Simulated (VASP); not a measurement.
# Which axis? Three views of FeSb

FeSb (space group Cmcm, No. 63), a = 4.008 Å, b = 6.869 Å and c = 5.028 Å. The picture shows the structure after relaxing cell and atoms with rev-vdW-DF2 in VASP.

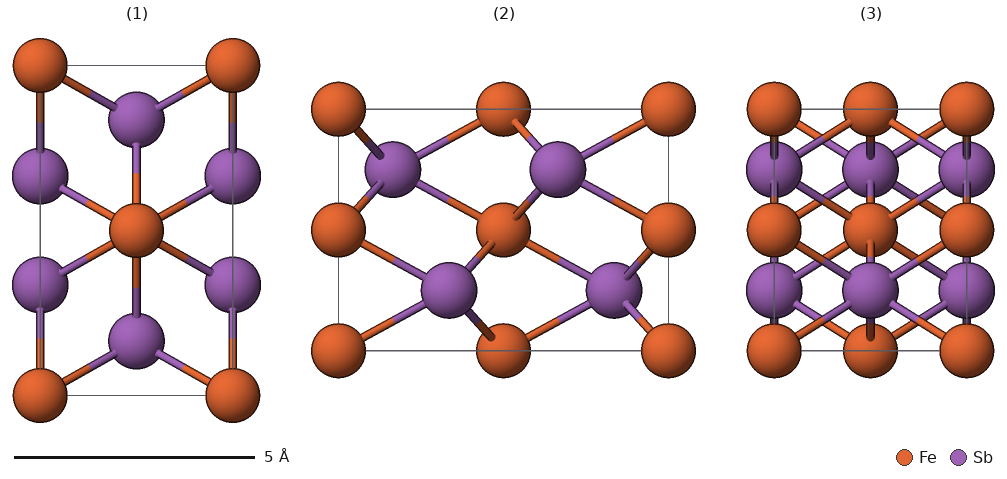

## Questions

1. Panel (1) looks down which axis?
2. Panel (2) looks down which axis?
3. Panel (3) looks down which axis?

## Answers

1. Down c: its outline is spanned by a and b (4.01 by 6.87 Å), which the scale bar confirms.
2. Down a: its outline is spanned by b and c (6.87 by 5.03 Å), which the scale bar confirms.
3. Down b: its outline is spanned by a and c (4.01 by 5.03 Å), which the scale bar confirms.

Atoms that lie behind one another merge in such a view: the 21 balls drawn show at 13 places down a, 15 places down b and 11 places down c.

The relaxed cell's volume is 5.5 % smaller than the measured one.

Run time: 17 min on 8 MPI ranks of Intel Xeon 6975P-C (Granite Rapids), shared host (VASP, cell relaxation, rev-vdW-DF2, spin-polarised, FeSb, 8 atoms, k-mesh 6×6×5, cutoff 520 eV).
